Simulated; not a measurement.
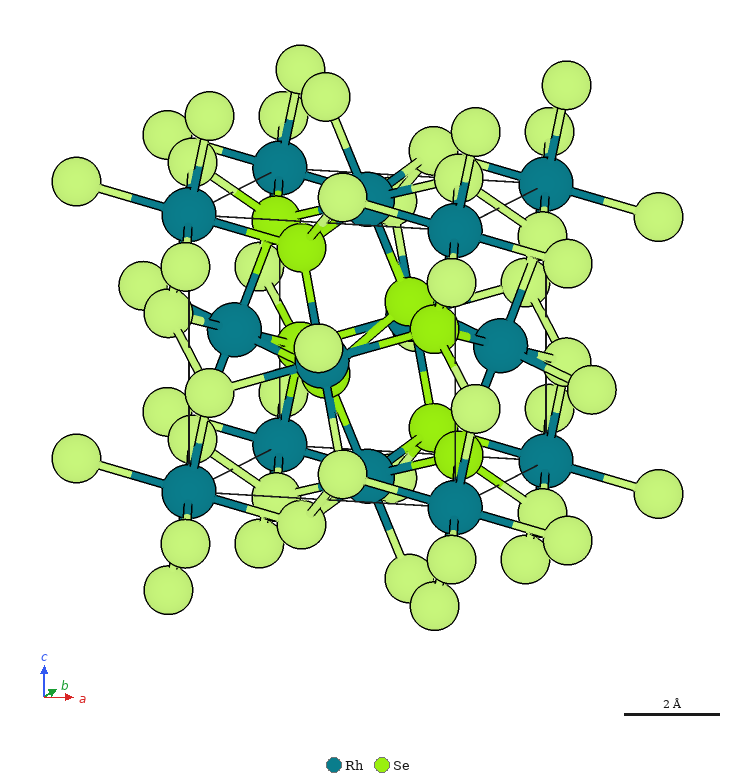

Fig. 1: The input geometry (ball-and-stick view of the cell of the calculation, seen slightly off an axis; neighbours outside the cell are drawn fainter). Near neighbours in the crystal (not all of them lie inside the picture): Rh has 6 Se at 2.50 Å; Se has 3 Rh at 2.50 Å and 1 Se at 2.43 Å.

# Run report: RhSe$_{2}$, field-gradient calculation (part 1 of 2)

RhSe$_{2}$ (Pa-3, 12 atoms in the cell), computed with DFT, PBE, plane-wave PAW, default files, scalar-relativistic, frozen cores, no spin polarisation.

The structure derives from an entry of the Crystallography Open Database. Figures and captions count atoms from 1; the log counts them from 0 in places.

### Input
```yaml
crystal:
  lattice:
    - [5.982, 0.0, 0.0]
    - [0.0, 5.982, 0.0]
    - [0.0, 0.0, 5.982]
  atoms:
    - { symbol: Rh, position: [0.0, 0.0, 0.0] }
    - { symbol: Rh, position: [0.5, 0.0, 0.5] }
    - { symbol: Rh, position: [0.5, 0.5, 0.0] }
    - { symbol: Rh, position: [0.0, 0.5, 0.5] }
    - { symbol: Se, position: [0.3827, 0.3827, 0.3827] }
    - { symbol: Se, position: [0.1173, 0.6173, 0.8827] }
    - { symbol: Se, position: [0.8827, 0.1173, 0.6173] }
    - { symbol: Se, position: [0.6173, 0.8827, 0.1173] }
    - { symbol: Se, position: [0.6173, 0.6173, 0.6173] }
    - { symbol: Se, position: [0.8827, 0.3827, 0.1173] }
    - { symbol: Se, position: [0.1173, 0.8827, 0.3827] }
    - { symbol: Se, position: [0.3827, 0.1173, 0.8827] }
kpoints:
  mp_grid: { grid: [5, 5, 5] }
scf:
  occupations: { method: fermi_dirac, width: 0.05 }
hamiltonian:
  xc: pbe
  pseudopotentials: { kind: paw, frozen_core: stored }
output:
  forces: true
  stress: true
  populations: true
  efg: {}
  write_density: true
  write_potential: true
  elf: true
  volumetric_format: npy
```

Machine: 1 thread of Intel Xeon (Granite Rapids), 64 GiB of memory available, shared host.

Command:
```bash
dft run input.yaml --threads 1 --pin off --max-ram 3072MiB --backend cpu --events-out ev --progress --plain --runs-dir out
```

### Output
```
Rh: output.efg is read without spin–orbit coupling, which moves field gradients at and beside such atoms by some per cent and up to a factor of two; PAW files take it under magnetization.noncollinear and magnetization.spin_orbit
Engine: dft, x86_64-unknown-linux-gnu
Pseudopotentials: kind: paw
Pseudopotential: Rh, paw, valence charge 17, recommended cutoff 420 eV (normal), Rh.paw
Pseudopotential: Se, paw, valence charge 16, recommended cutoff 420 eV (normal), Se.paw
Functional definition: PBE
  parameter kappa = 0.804
  parameter beta = 0.06672455060314922
  exchange = pbe_x(kappa = kappa, mu = beta*pi^2/3)
  correlation = pbe_c(beta = beta)
Crystal: 12 atoms, lattice volume = 214.062 Å³
Basis set: ecut = 420 eV, 4139 PW (Γ), exchange–correlation on 80×80×80 points (8 copies of the dense FFT grid, shifted against one another)
Bands: 118, of which v1, the nominal top of the filled ones, is band 98 counted from 1 (97 counted from 0)
Symmetry: 24 space group operations
Space group: Pa-3 (ITA 205), of the structure as read, at distance tolerance 6.0e-5 Å
k-points: 11 of 125
Non-local potential: Rh, projectors of the file, l = 0: 3, l = 1: 2, l = 2: 2, l = 3: 1
Non-local potential: Se, projectors of the file, l = 0: 2, l = 1: 2, l = 2: 3, l = 3: 1
PAW form: soft (Blöchl's): semilocal exchange-correlation on the pseudo side does not see the compensation charge
PAW one-centre angular grid: Rh, 590 points (default); XC on 64 Gauss nodes
PAW one-centre angular grid: Se, 590 points (default); XC on 64 Gauss nodes
Initial density: superposition of atomic densities (neutral atoms: chi_scale 0, normalization atom), corrected by the library's trained network
Initial wavefunctions: pseudopotential atomic-orbital guess
Functional: x = pbe(κ = 0.804, μ = 0.2195149727645171), c = pbe(β = 0.06672455060314922)
SCF iter   1: F=—  HF=-69368.612311 eV  |F-HF|=—  |Δ(HF+E_count)|=         —  Δρ=3.19e-3  dr2=6.51e-3  ethr=1.77e-3  ⟨swp⟩=5.5  Hψ=4406  notcnv=0  defer=19
preconditioner: auto → Kerker (q_TF=auto, 2.689 Å⁻¹)  [metal: Δε(μ)=0.122 eV  Ē_g=9.770 eV  σ=0.050 eV  W_gap=0.47  n_scr=80 (ndim 8)  ℏωp=23.3 eV  f_vac=0.000  D(μ)=6.73/eV (n_scr^D=56)]
SCF iter   2: F=—  HF=-69368.617014 eV  |F-HF|=—  |Δ(HF+E_count)|=   4.70e-3  Δρ=1.72e-3  dr2=2.22e-3  ethr=3.32e-6  ⟨swp⟩=2.5  Hψ=2408  notcnv=0  defer=53
SCF iter   3: F=—  HF=-69368.617900 eV  |F-HF|=—  |Δ(HF+E_count)|=   8.87e-4  Δρ=2.47e-4  dr2=1.11e-4  ethr=1.13e-6  ⟨swp⟩=2.0  Hψ=1665  notcnv=0  defer=53
SCF iter   4: F=—  HF=-69368.617933 eV  |F-HF|=—  |Δ(HF+E_count)|=   3.24e-5  Δρ=8.29e-5  dr2=1.72e-5  ethr=5.67e-8  ⟨swp⟩=2.1  Hψ=1576  notcnv=0  defer=53
SCF iter   5: F=—  HF=-69368.617674 eV  |F-HF|=—  |Δ(HF+E_count)|=   2.59e-4  Δρ=2.69e-5  dr2=2.02e-6  ethr=8.79e-9  ⟨swp⟩=2.0  Hψ=2236  notcnv=0  defer=53
SCF iter   6: F=—  HF=-69368.617674 eV  |F-HF|=—  |Δ(HF+E_count)|=   3.98e-7  Δρ=1.20e-5  dr2=2.80e-7  ethr=1.03e-9  ⟨swp⟩=2.0  Hψ=2240  notcnv=0  defer=53
SCF iter   7: F=-69368.617674 eV  HF=-69368.617674 eV  |F-HF|=1.19e-9  |Δ(HF+E_count)|=   2.43e-8  Δρ=4.85e-6  dr2=4.56e-8  ethr=5.10e-11  ⟨swp⟩=11.7  Hψ=9784  notcnv=0
SCF 1 converged in 7 iterations: F = -69368.617674 eV  dr2 = 4.56e-8
  greatest PAW one-centre occupation: 1.000 electrons in one spin orbital (limit 2), on the Se atom at site 11 (counted from 0), in its partial waves of l = 2
SCF converged after 7 iterations
Free energy (F): -69368.617674 eV
Harris-Foulkes:  -69368.617674 eV  (|F-HF|=1.19e-9)
Internal energy: -69368.558880 eV  (E = F + TS)
E sigma→0 (E₀):  -69368.588277 eV
Entropy (-TS):   -0.058794 eV (-4.900 meV/atom)
Fermi energy:    15.164789 eV
--- Per-component energies (eV) ---
  E_band       = -3245.272995
  E_kinetic    = 3257.354319
  E_local      = -24420.468632  (includes V_loc(G=0)·N_el)
  E_nonlocal   = -3327.858128
  E_hartree    = 11254.405081
  E_xc         = -1726.572334
  E_vxc        = -1907.546121  (∫ρ·V_xc dr)
  E_paw        = -29651.298028  (= ΣΔE_a)
  E_vpaw       = 644.452389  (= ΣTr[D̂ρ^β])
  E_aug_tail   = -0.001223  (compensation charges beyond the density's cutoff)
  E_ewald      = -24754.119936
  E_smearing   = -0.058794  (= −TS)
  E_closure    = 0.000000  (closes the sum)
  Σ components = -69368.617674   (vs F -69368.617674, Δ=0.00e0)
--- Forces (eV/Å), atoms counted from 1 ---
  atom   1  Rh     0.00000000    -0.00000000     0.00000000
  atom   2  Rh     0.00000000    -0.00000000    -0.00000000
  atom   3  Rh     0.00000000    -0.00000000    -0.00000000
  atom   4  Rh     0.00000000    -0.00000000    -0.00000000
  atom   5  Se    -0.36004926    -0.36004926    -0.36004926
  atom   6  Se     0.36004926     0.36004926    -0.36004926
  atom   7  Se    -0.36004926     0.36004926     0.36004926
  atom   8  Se     0.36004926    -0.36004926     0.36004926
  atom   9  Se     0.36004926     0.36004926     0.36004926
  atom  10  Se    -0.36004926    -0.36004926     0.36004926
  atom  11  Se     0.36004926    -0.36004926    -0.36004926
  atom  12  Se    -0.36004926     0.36004926    -0.36004926
  max |Σ_I F_I| component: 3.89e-16 eV/Å
--- Stress (GPa, compression-positive) ---
        7.631667      -0.000000       0.000000
       -0.000000       7.631667       0.000000
        0.000000       0.000000       7.631667
  P = ⅓ Tr σ = 7.6317 GPa (76.317 kbar)
--- PAW observables at the nuclei: V_zz in 10²¹ V/m², potentials from the cell's mean, atoms counted from 1 ---
  atom   1  Rh V_zz =    -1.722922   η = 0.0000   by run symmetry: allowed
            electrostatic potential = -7021.166527 V   contact ρ = none
  atom   2  Rh V_zz =    -1.722922   η = 0.0000   by run symmetry: allowed
            electrostatic potential = -7021.166527 V   contact ρ = none
  atom   3  Rh V_zz =    -1.722922   η = 0.0000   by run symmetry: allowed
            electrostatic potential = -7021.166527 V   contact ρ = none
  atom   4  Rh V_zz =    -1.722922   η = 0.0000   by run symmetry: allowed
            electrostatic potential = -7021.166527 V   contact ρ = none
  atom   5  Se V_zz =   +20.460732   η = 0.0000   by run symmetry: allowed
            electrostatic potential = -4715.302028 V   contact ρ = none
  atom   6  Se V_zz =   +20.460732   η = 0.0000   by run symmetry: allowed
            electrostatic potential = -4715.302028 V   contact ρ = none
  atom   7  Se V_zz =   +20.460732   η = 0.0000   by run symmetry: allowed
            electrostatic potential = -4715.302028 V   contact ρ = none
  atom   8  Se V_zz =   +20.460732   η = 0.0000   by run symmetry: allowed
            electrostatic potential = -4715.302028 V   contact ρ = none
  atom   9  Se V_zz =   +20.460732   η = 0.0000   by run symmetry: allowed
            electrostatic potential = -4715.302028 V   contact ρ = none
  atom  10  Se V_zz =   +20.460732   η = 0.0000   by run symmetry: allowed
            electrostatic potential = -4715.302028 V   contact ρ = none
  atom  11  Se V_zz =   +20.460732   η = 0.0000   by run symmetry: allowed
            electrostatic potential = -4715.302028 V   contact ρ = none
  atom  12  Se V_zz =   +20.460732   η = 0.0000   by run symmetry: allowed
            electrostatic potential = -4715.302028 V   contact ρ = none
--- Band table (eV; the first three rows and the last of 11) ---
  k-point 0: bands = ["-63.8969", "-63.8967", "-63.8967", "-63.8967", "-34.2431", "-34.2431", "-34.2431", "-34.2421", "-34.1884", "-34.1884", "-34.1884", "-34.1876", "-34.1876", "-34.1868", "-34.1868", "-34.1868", "-34.1834", "-34.1822", "-34.1822", "-34.1822", "-34.1685", "-34.1685", "-34.1684", "-34.1684", "-34.1684", "-34.1678", "-34.1678", "-34.1678", "-34.0931", "-34.0931", "-34.0931", "-34.0907", "-34.0907", "-34.0898", "-34.0898", "-34.0898", "-34.0893", "-34.0893", "-34.0893", "-34.0888", "-34.0888", "-34.0888", "-34.0885", "-34.0885", "-31.8762", "-31.8762", "-31.8762", "-31.8711", "-31.8711", "-31.8699", "-31.8699", "-31.8699", "-31.7531", "-31.7500", "-31.7500", "-31.7500", "-1.7198", "-0.2869", "-0.2869", "-0.2869", "1.6887", "1.6887", "1.6887", "2.5590", "7.8404", "7.8404", "7.8404", "9.0971", "9.0971", "9.0971", "9.2677", "9.2677", "9.2677", "9.8061", "9.8061", "9.9314", "9.9314", "10.0394", "10.0394", "10.0394", "10.1222", "11.9520", "11.9520", "11.9520", "11.9779", "11.9779", "11.9779", "12.3741", "12.3741", "12.4983", "12.4983", "12.4983", "12.7207", "12.7207", "12.7207", "12.7351", "14.5294", "14.8453", "14.8453", "14.8453", "16.5001", "16.5001", "16.5001", "17.3504", "17.3504", "17.3504", "17.9586", "17.9586", "20.0938", "20.8621", "20.8621", "20.8621", "22.2510", "22.2510", "22.2510", "22.5940", "22.5940", "22.5940"]
  k-point 1: bands = ["-63.8968", "-63.8967", "-63.8967", "-63.8967", "-34.2433", "-34.2433", "-34.2432", "-34.2424", "-34.1883", "-34.1882", "-34.1880", "-34.1877", "-34.1874", "-34.1869", "-34.1868", "-34.1867", "-34.1831", "-34.1822", "-34.1821", "-34.1820", "-34.1686", "-34.1685", "-34.1685", "-34.1684", "-34.1684", "-34.1680", "-34.1680", "-34.1678", "-34.0930", "-34.0928", "-34.0927", "-34.0914", "-34.0908", "-34.0904", "-34.0898", "-34.0898", "-34.0897", "-34.0895", "-34.0890", "-34.0886", "-34.0885", "-34.0885", "-34.0885", "-34.0883", "-31.8757", "-31.8757", "-31.8757", "-31.8716", "-31.8710", "-31.8703", "-31.8703", "-31.8700", "-31.7528", "-31.7503", "-31.7500", "-31.7500", "-1.6029", "-0.4446", "-0.2524", "-0.2487", "1.6748", "1.6887", "1.7095", "2.4003", "7.8454", "7.8732", "7.9471", "8.6223", "8.8167", "9.0398", "9.0775", "9.2985", "9.4603", "9.6853", "9.7025", "9.8505", "9.9487", "10.0774", "10.3424", "10.6220", "10.7365", "11.3351", "11.3403", "12.0825", "12.1280", "12.2363", "12.3413", "12.4304", "12.4816", "12.4909", "12.5174", "12.5494", "12.7311", "12.7814", "12.9038", "12.9835", "14.6575", "14.7712", "14.8932", "15.1207", "16.1355", "16.3351", "16.5192", "17.0882", "17.2406", "17.2536", "17.3219", "17.8480", "20.3116", "20.6245", "21.0564", "21.1266", "21.1731", "21.8382", "22.0415", "22.2414", "22.3343", "22.7491"]
```

Time and hardware: the run behind this (12 atoms in its input) took 16 s of wall time on one thread of Intel Xeon 6975P-C (Granite Rapids). The machine was shared with other jobs. The program was a development build.
